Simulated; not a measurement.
# Run report: InSe, field-gradient calculation

- system: InSe (C2/m, 4 atoms in the cell)
- method: DFT, PBE, all-electron PAW with datasets made for the crystal, scalar-relativistic, no spin polarisation

The structure derives from an entry of the Crystallography Open Database. It belongs to a series of runs on one base structure; here: zz strain of -1 %, crystal datasets. Figures and captions count atoms from 1; the log counts them from 0 in places.

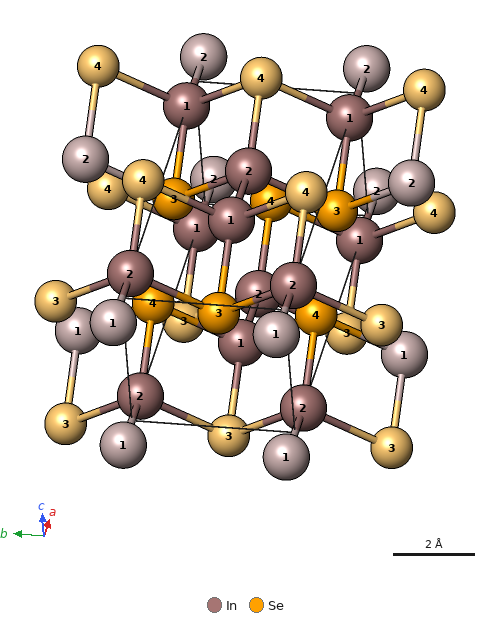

**Figure 1.** The structure (ball-and-stick view of the cell 2 times as large as that of the calculation, set on its symmetry axes, seen at an oblique angle; neighbours outside the cell are drawn fainter; atoms are numbered from 1 in the order of the input). Near neighbours in the crystal (not all of them lie inside the picture): In has 1 In at 2.74 Å and 3 Se at 2.57 to 2.77 Å; Se has 3 In at 2.57 to 2.77 Å.

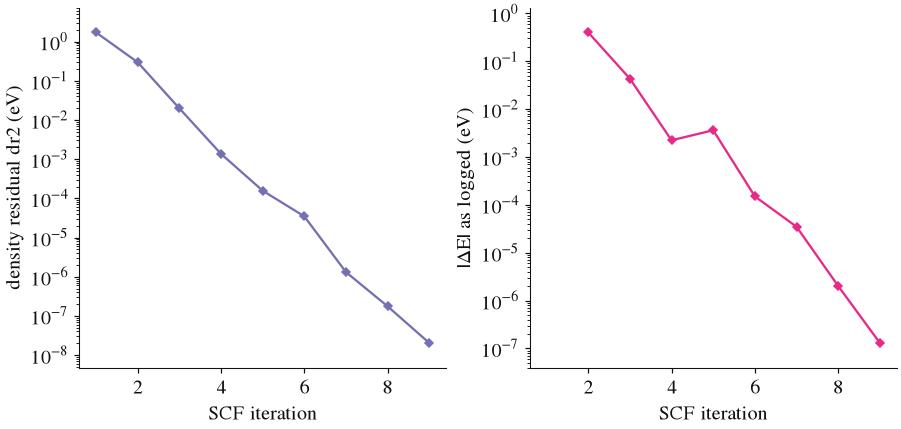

**Figure 2.** Convergence of the self-consistent field: density residual dr2 and size of the energy change against the SCF iteration. The residual falls at every step.

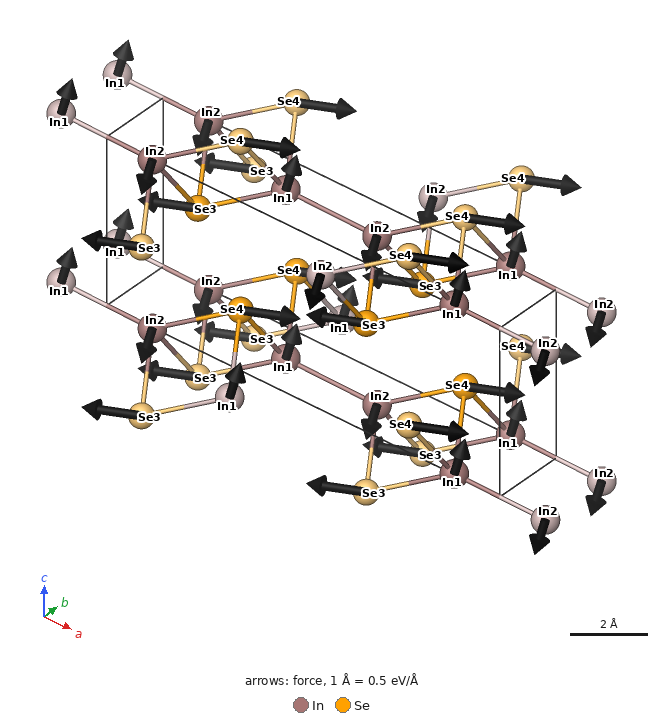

**Figure 3.** Forces on the atoms as black arrows (ball-and-stick view of the cell 2 times as large as that of the calculation, set on its symmetry axes, seen slightly off an axis; neighbours outside the cell are drawn fainter; atoms are numbered from 1 in the order of the input). The largest act on Se3, Se4 (0.85 eV/Å); In1, In2 (0.52 eV/Å). The geometry is not a stationary point of this energy.

These pictures come from the run below.

## Input
```yaml
crystal:
  lattice:
    - [5.8679026766, -2.055, 0.0]
    - [5.8679026766, 2.055, 0.0]
    - [-1.5994156962, 0.0, 4.2804198423]
  atoms:
    - { symbol: In, position: [0.884, 0.884, 0.005] }
    - { symbol: In, position: [0.116, 0.116, 0.995] }
    - { symbol: Se, position: [0.66, 0.66, 0.642] }
    - { symbol: Se, position: [0.34, 0.34, 0.358] }
kpoints:
  mp_grid: { grid: [7, 7, 6] }
scf:
  occupations: { method: fermi_dirac, width: 0.02 }
hamiltonian:
  xc: pbe
  pseudopotentials: { kind: all_electron, datasets: crystal }
output:
  forces: true
  stress: true
  eigenvalues: true
  efg: { contact_densities: true }
```

Launch command:
```bash
dft run input.yaml --threads 1 --pin off --max-ram 4096MiB --backend cpu --events-out ev --progress --plain --runs-dir out
```

## What the program printed
```
hamiltonian.pseudopotentials.datasets: crystal makes datasets for this crystal and solves the spheres of its atoms anew in each pass: cutoff 240.0 eV, the density's 960.0 eV; recipe 52a59e1393d2.33, for an error of 0.50 meV an atom under PBE, 2.0 meV for the cell; an energy difference from a run of another recipe may be off by several times the error for the cell, under r2SCAN by more, where some 0.1 meV an atom stays at smaller errors; Se in spheres of 1.201 Å, 6 of its electrons in bands, 10 on its site; In in spheres of 1.365 Å, 13 of its electrons in bands, 8 on its site; only band paths and densities of states list, in semicore columns, the levels of the semicore shells that are solved separately: 3d of Se, 4s of In, 4p of In
In: output.efg is read without spin–orbit coupling, which moves field gradients at and beside such atoms by some per cent and up to a factor of two; PAW files take it under magnetization.noncollinear and magnetization.spin_orbit
Engine: dft, x86_64-unknown-linux-gnu
Pseudopotentials: kind: all_electron
Pseudopotential: In, paw, valence charge 21, recommended cutoff 240 eV (normal), crystal/all_electron/pbe/scalar/gaussian/In, Koelling and Harmon's equation, gaussian nucleus
Pseudopotential: Se, paw, valence charge 16, recommended cutoff 240 eV (normal), crystal/all_electron/pbe/scalar/gaussian/Se, Koelling and Harmon's equation, gaussian nucleus
Functional definition: PBE
  parameter kappa = 0.804
  parameter beta = 0.06672455060314922
  exchange = pbe_x(kappa = kappa, mu = beta*pi^2/3)
  correlation = pbe_c(beta = beta)
Crystal: 4 atoms, lattice volume = 103.231 Å³
Basis set: ecut = 240 eV, 861 PW (Γ), exchange–correlation on 64×64×48 points (8 copies of the dense FFT grid, shifted against one another)
Bands: 23, of which v1, the nominal top of the filled ones, is band 19 counted from 1 (18 counted from 0)
Symmetry: 4 space group operations
Space group: C2/m (ITA 12), of the structure as read, at distance tolerance 4.7e-5 Å
k-points: 88 of 294
Non-local potential: In, projectors of the file, l = 0: 1, l = 1: 1, l = 2: 2
Non-local potential: Se, projectors of the file, l = 0: 1, l = 1: 1
PAW form: soft (Blöchl's): semilocal exchange-correlation on the pseudo side does not see the compensation charge
PAW one-centre angular grid: In, 590 points (default); XC on its mesh's 1865 points in the sphere
PAW one-centre angular grid: Se, 110 points (default); XC on its mesh's 1857 points in the sphere
Initial density: superposition of atomic densities (neutral atoms: chi_scale 0, normalization atom)
Initial wavefunctions: pseudopotential atomic-orbital guess
Functional: x = pbe(κ = 0.804, μ = 0.2195149727645171), c = pbe(β = 0.06672455060314922)
iter 1 solved again at ethr=4.66e-3 eV; its pass at ethr=1.00e-1 eV (dr2=1.77e0 eV) is discarded
SCF iter   1: F=—  HF=-452345.467131 eV  |F-HF|=—  |Δ(HF+E_count)|=         —  Δρ=2.99e-2  dr2=1.72e0  ethr=4.66e-3  ⟨swp⟩=3.1  Hψ=10004  notcnv=0
preconditioner: auto → Resta (q_TF=auto, 2.310 Å⁻¹)  ε∞=4.1  [insulator: Δε(μ)=1.197 eV  Ē_g=12.831 eV  σ=0.020 eV  W_gap=1.00  n_scr=24 (ndim 8)  ℏωp=22.5 eV  f_vac=0.000  D(μ)=0.00/eV (n_scr^D=0)  ε∞_Penn≈4.1]
SCF iter   2: F=—  HF=-452345.066666 eV  |F-HF|=—  |Δ(HF+E_count)|=   4.00e-1  Δρ=1.48e-2  dr2=2.98e-1  ethr=4.52e-3  ⟨swp⟩=3.1  Hψ=4452  notcnv=0  defer=1
iter 3 solved again at ethr=5.19e-5 eV; its pass at ethr=7.83e-4 eV (dr2=1.97e-2 eV) is discarded
SCF iter   3: F=—  HF=-452345.023481 eV  |F-HF|=—  |Δ(HF+E_count)|=   4.32e-2  Δρ=4.73e-3  dr2=1.99e-2  ethr=5.19e-5  ⟨swp⟩=2.6  Hψ=10293  notcnv=0  defer=15
SCF iter   4: F=—  HF=-452345.025716 eV  |F-HF|=—  |Δ(HF+E_count)|=   2.23e-3  Δρ=1.25e-3  dr2=1.37e-3  ethr=5.19e-5  ⟨swp⟩=3.2  Hψ=5054  notcnv=0  defer=13
SCF iter   5: F=—  HF=-452345.029325 eV  |F-HF|=—  |Δ(HF+E_count)|=   3.61e-3  Δρ=4.02e-4  dr2=1.57e-4  ethr=3.59e-6  ⟨swp⟩=3.1  Hψ=5221  notcnv=0  defer=9
SCF iter   6: F=—  HF=-452345.029475 eV  |F-HF|=—  |Δ(HF+E_count)|=   1.50e-4  Δρ=1.77e-4  dr2=3.47e-5  ethr=4.13e-7  ⟨swp⟩=3.0  Hψ=4833  notcnv=0  defer=3
SCF iter   7: F=—  HF=-452345.029509 eV  |F-HF|=—  |Δ(HF+E_count)|=   3.48e-5  Δρ=3.02e-5  dr2=1.31e-6  ethr=9.12e-8  ⟨swp⟩=3.0  Hψ=4413  notcnv=0  defer=3
SCF iter   8: F=—  HF=-452345.029511 eV  |F-HF|=—  |Δ(HF+E_count)|=   2.01e-6  Δρ=1.23e-5  dr2=1.75e-7  ethr=3.46e-9  ⟨swp⟩=3.0  Hψ=4525  notcnv=0  defer=3
SCF iter   9: F=-452345.029512 eV  HF=-452345.029512 eV  |F-HF|=1.29e-8  |Δ(HF+E_count)|=   1.30e-7  Δρ=4.29e-6  dr2=2.03e-8  ethr=4.62e-10  ⟨swp⟩=3.0  Hψ=5155  notcnv=0  defer=2
SCF 1 converged in 9 iterations: F = -452345.029511 eV  dr2 = 2.03e-8
  Residual-converged pass: ⟨swp⟩=3.2  Hψ=4165  notcnv=0  max |occ|·‖R‖ = 6.7e-6 eV (tolerance 6.7e-6 eV)  dr2=2.06e-8  dr2_onsite=1.28e-8  max |Δocc| = 1.3e-15
  greatest PAW one-centre occupation: 0.982 electrons in one spin orbital (limit 2), on the In atom at site 1 (counted from 0), in its partial waves of l = 2
SCF converged after 9 iterations
Free energy (F): -452345.029511 eV
Harris-Foulkes:  -452345.029511 eV  (|F-HF|=1.29e-8)
Internal energy: -452345.029511 eV  (E = F + TS)
E sigma→0 (E₀):  -452345.029511 eV
Past the cutoff: the bands carry plane waves up to 1.75 times it, of which those up to 1.5 times it add -0.000409 eV an atom, each by itself; the spheres take 0.000509 eV an atom off the energy for waves past 1.75 times it
By the cutoff:   a pressure is off by up to 0.008 GPa (1.2 times the spheres' own share and the shells' term, over an atom's volume, and 0.004 GPa: a bound that held against runs at twice the plane waves)
Past the cutoffs: a stress includes 0.0035 GPa for waves and charges beyond them, in addition to the slope of what the spheres take
In the spheres:  the bands' charges fall short by 4.4e-8 e at most (sound up to 1e-3), those of shells solved beside the bands by 5.2e-8 e (sound up to 5e-4)
Fermi energy:    11.059580 eV
--- Per-component energies (eV) ---
  E_band       = 23.836890
  E_kinetic    = 393.346000
  E_local      = -10543.668819  (includes V_loc(G=0)·N_el)
  E_nonlocal   = 581.053234
  E_hartree    = 5069.680004
  E_xc         = -258.190179
  E_vxc        = -311.233044  (∫ρ·V_xc dr)
  E_paw        = -464262.722176  (= ΣΔE_a)
  E_vpaw       = -26257.718767  (= ΣTr[D̂ρ^β])
  E_ewald      = -9347.222073
  E_smearing   = -0.000000  (= −TS)
  E_closure    = 26022.694497  (closes the sum)
  Σ components = -452345.029511   (vs F -452345.029511, Δ=0.00e0)
  The terms above E_closure are by the made datasets' own strengths, without shells solved beside the bands.
--- Forces (eV/Å), atoms counted from 1 ---
  atom   1  In    -0.02887387     0.00000000     0.51812817
  atom   2  In     0.02887387     0.00000000    -0.51812817
  atom   3  Se    -0.80564988     0.00000000    -0.26097091
  atom   4  Se     0.80564988     0.00000000     0.26097091
  max |Σ_I F_I| component: 0.00e0 eV/Å
--- Stress (GPa, compression-positive) ---
        5.897517       0.000000       2.550128
        0.000000       1.744178       0.000000
        2.550128       0.000000       2.931808
  P = ⅓ Tr σ = 3.5245 GPa (35.245 kbar)
  It holds what live shells' own plane waves past their cutoff add
--- PAW observables at the nuclei: V_zz in 10²¹ V/m², potentials from the cell's mean, atoms counted from 1 ---
  atom   1  In V_zz =   -18.596289   η = 0.0468   by run symmetry: allowed
            electrostatic potential = -7937.606621 V   contact ρ = 1132968.691580 e/Å³
  atom   2  In V_zz =   -18.596289   η = 0.0468   by run symmetry: allowed
            electrostatic potential = -7937.606621 V   contact ρ = 1132968.691580 e/Å³
  atom   3  Se V_zz =    +7.804224   η = 0.4244   by run symmetry: allowed
            electrostatic potential = -4711.782710 V   contact ρ = 262956.969815 e/Å³
  atom   4  Se V_zz =    +7.804224   η = 0.4244   by run symmetry: allowed
            electrostatic potential = -4711.782710 V   contact ρ = 262956.969815 e/Å³
--- Band table (eV; the first three rows and the last of 88) ---
  k-point 0: bands = ["-4.1472", "-4.1003", "-3.7947", "-3.7744", "-3.7315", "-3.7267", "-3.7048", "-3.6339", "-3.6148", "-3.4652", "-2.9248", "-0.8798", "5.9236", "6.5090", "6.5597", "7.7839", "8.2403", "8.8347", "9.4013", "13.3960"]
  k-point 1: bands = ["-4.1510", "-4.1017", "-3.7957", "-3.7674", "-3.7316", "-3.7306", "-3.7063", "-3.6263", "-3.6142", "-3.4652", "-2.7914", "-1.0121", "5.3334", "6.1740", "6.7517", "8.2949", "8.3565", "9.4670", "9.5482", "13.0636"]
  k-point 2: bands = ["-4.1558", "-4.1048", "-3.7978", "-3.7571", "-3.7372", "-3.7288", "-3.7099", "-3.6147", "-3.6131", "-3.4641", "-2.4235", "-1.3764", "4.5844", "5.5642", "7.5344", "8.6701", "9.1365", "9.5104", "10.1644", "12.1381"]
  k-point 87: bands = ["-4.1981", "-3.9303", "-3.9129", "-3.8591", "-3.7876", "-3.7049", "-3.6995", "-3.6647", "-3.5426", "-3.4418", "-2.1000", "-1.3944", "4.2904", "5.2168", "7.5702", "8.0044", "9.2308", "9.3154", "10.3196", "12.4442"]
```

## Summary

- outcome: converged
- space group (tolerance 0.01 Å): C2/m (12)
- electrons in bands (core shells apart): 38
- free energy: −452345.0295 eV
- Fermi energy: 11.060 eV
- gap on the k-point mesh: 0.95 eV
- pressure: 3.52 GPa
- field gradient V_zz (10²¹ V/m²): In −18.60, In −18.60, Se 7.80, Se 7.80
- largest force (length of the vector): 0.847 eV/Å
- hardware: 1 thread of Intel Xeon (Granite Rapids), 64 GiB of memory available, shared host
- wall time: 15 s
- peak memory: 0.81 GiB

## Remarks

The program warns: the field gradients leave out spin–orbit coupling.
